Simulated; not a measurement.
# How the atoms sit in YMnO₃

YMnO₃, hexagonal, space group P6₃/mmc (No. 194), a = 3.605 Å and c = 11.307 Å. The picture shows the structure after relaxing cell and atoms with PBE.

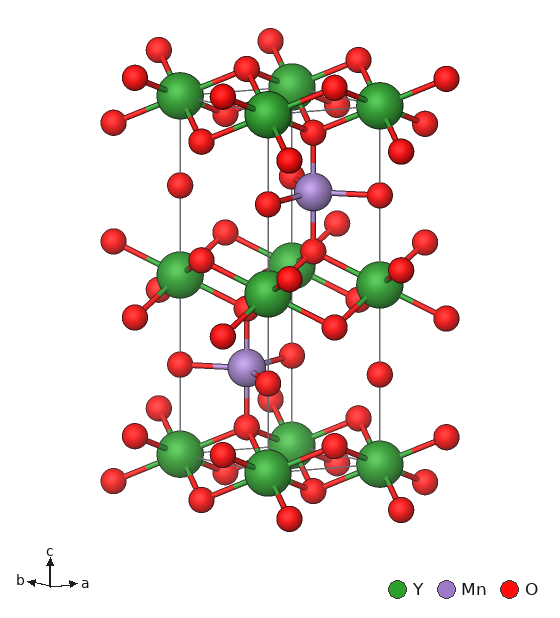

The frame is the conventional cell. Atoms beyond the cell are drawn where they complete the neighbours of those inside.

**How many O atoms surround each Y, and how far away?** Six O, 2.29 Å away.

**How many O atoms surround each Mn, and how are they arranged?** Five O, at the corners of a distorted trigonal bipyramid, two at 1.87 Å and three at 2.08 Å.

The run (cell relaxation, PBE, spin-polarised, YMnO3, 10 atoms, k-mesh 9×9×4, cutoff 420 eV) took 40 s on 8 threads of Arm Neoverse V2, shared host.
